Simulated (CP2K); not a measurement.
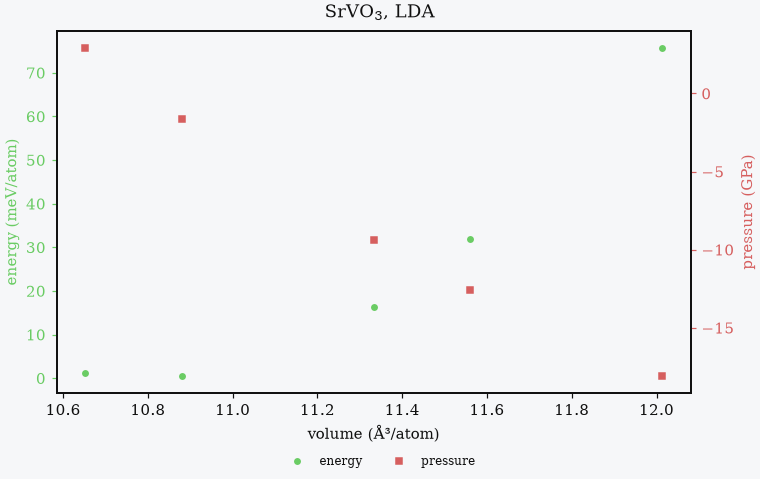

The figure shows the energy and pressure against volume for SrVO₃, space group Pm-3m (No. 221).

Structure:
```
Sr V O
1.0
     3.84090    0.00000    0.00000
     0.00000    3.84090    0.00000
     0.00000    0.00000    3.84090
Sr V O
1 1 3
Cartesian
  1.9204 1.9204 1.9204
  0.0000 0.0000 0.0000
  0.0000 0.0000 1.9204
  0.0000 1.9204 0.0000
  1.9204 0.0000 0.0000
```

Calculation (CP2K 2026.2): DFT in Gaussian orbitals with a plane-wave density, collinear spins; energies at scaled volumes of the given cell, shape and fractions fixed, counted from the fit's minimum, third-order Birch-Murnaghan fit. Level: LDA, collinear spin.

| setting | value |
| --- | --- |
| k mesh | 7×7×7 |
| occupations | Fermi–Dirac |
| smearing width | 0.05 eV |
| potentials | GTH PADE with UZH TZVP basis |
| density cutoff | 8163 eV |
| program settings | ngrids 5, basis sets Sr TZVP-MOLOPT-PBE-GTH-q10, basis sets V TZVP-MOLOPT-PBE-GTH-q13, basis sets O TZVP-MOLOPT-PBE-GTH-q6, cutoff ry 600 Ry |

The points at volume 11.11 Å³/atom and 11.79 Å³/atom are left out of the plot. What values does the calculation give there?

| volume (Å³/atom) | energy (meV/atom) | pressure (GPa) |
| --- | --- | --- |
| 11.11 | 5.69 | −5.72 |
| 11.79 | 51.92 | −15.52 |

Timing: the LDA equation of state behind this (5 atoms in its input) took 6.5 min on 3 threads of Intel Xeon at 2.7 GHz. The host was shared with other jobs.
